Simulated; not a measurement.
The system is GdPd2Pb2, space group I4/mmm.

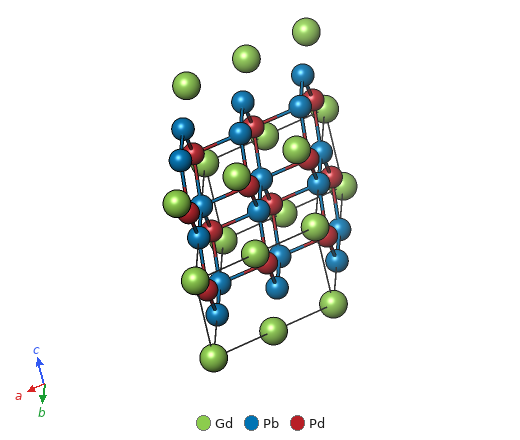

The structure (gadolinium green, lead blue, palladium red). 1×1×2 cells are drawn. Some periodic images of atoms are drawn too.

The structure is tetragonal, space group I4/mmm (No. 139). The conventional cell has a = 4.762 Å, b = 4.762 Å, c = 10.883 Å, α = 90.00°, β = 90.00°, γ = 90.00°. Gd has 8 Pd at 3.62 Å and 10 Pb at 3.67 to 3.99 Å nearest. Nearest to Pb lie 4 Pd at 2.70 Å and 1 Pb at 2.90 Å and 5 Gd at 3.67 to 3.99 Å. Pd has 4 Pb at 2.70 Å and 4 Pd at 3.37 Å and 4 Gd at 3.62 Å nearest. Relaxed from a cell built as: invented: GdGe2Pd2 (I4/mmm) with Pb for Ge. Farther neighbours are not listed.

```xyz
10
Lattice="-4.7615 4.7615 10.8826 0.0000 0.0000 10.8826 0.0000 4.7615 0.0000" Properties=species:S:1:pos:R:3 pbc="T T T"
Gd    0.0000    0.0000    0.0000
Gd   -2.3808    2.3808    5.4413
Pb    0.0000    0.0000    6.8904
Pb   -2.3808    2.3808   12.3317
Pb    0.0000    0.0000    3.9922
Pb   -2.3808    2.3808    9.4335
Pd   -2.3808    4.7615   13.6032
Pd    0.0000    2.3808    8.1619
Pd    0.0000    2.3808    2.7206
Pd   -2.3808    4.7615    8.1619
```

Level of theory: PBE with U = 4.8 eV on Gd f; plane-wave spin-polarised DFT, collinear, default PAW files, self-consistent single point. Run with cutoff 420 eV, 6×12×12 k-mesh, Fermi-Dirac occupations, smearing width 0.05 eV, search for lower states off, initial order antiferro q=(1/2,1/2,1/2) +-, supercell matrix ([2, 0, 0], [1, 1, 0], [1, 0, 1]), start orbitals atoms, starting moments 7 -7 0 0 0 0 0 0 0 0 μB. Functional: PBE with U = 4.8 eV on Gd f. The program's own search for lower states was off in the run that this rests on. The 4f shell is half filled, so it carries no orbital moment to first order.

Q: Give the site moment at this level of theory.

By Hund's rule a half-filled 4f shell holds seven parallel spins, so Gd carries about 7 μB. Opposed moments of equal size cancel, so the cell has no net moment. Symmetry leaves 3 kinds of site among the 10 atoms, and equivalent atoms carry values of equal size. Of the site moment by atom, the largest in size is 7.23 μB, on Gd1.

Site moment by atom:

```csv
atom,site moment (μB)
Gd1,7.23
Gd2,-7.23
Pb3,0.01
Pb4,-0.01
Pb5,0.01
Pb6,-0.01
Pd7,0.00
Pd8,0.00
Pd9,0.00
Pd10,0.00
```

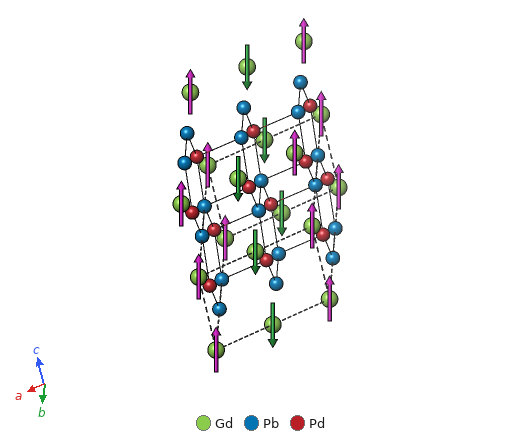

Site moment as arrows, the longest 7.23 μB. Up and down stand for the sign. Arrows give size and sign along the axis of quantisation, drawn up and down the page. The two directions have two colours. 1×1×2 cells are drawn.

Run time: 2.9 min on 2 threads of Arm Neoverse V2, shared host (SCF, PBE+U, spin-polarised, GdPd2Pb2, 10 atoms, k-mesh 6×12×12, cutoff 420 eV).

[Logs and program files are shortened in this print: banners, set-up blocks, solver, clock and traceback lines can be left out without a mark of their own.]

[Logs are printed without paths, hosts, clocks, repeated set-up lines and the standing remarks that a program may print on its own settings, such as how far it seeks lower states.]

[Hosts, paths, dates, database ids (printed as entryN), source tags and the programs' standing remarks are cut or masked in the printed files.]

[Where a cell is said to come from a database of computed structures, the database is the Materials Project.]
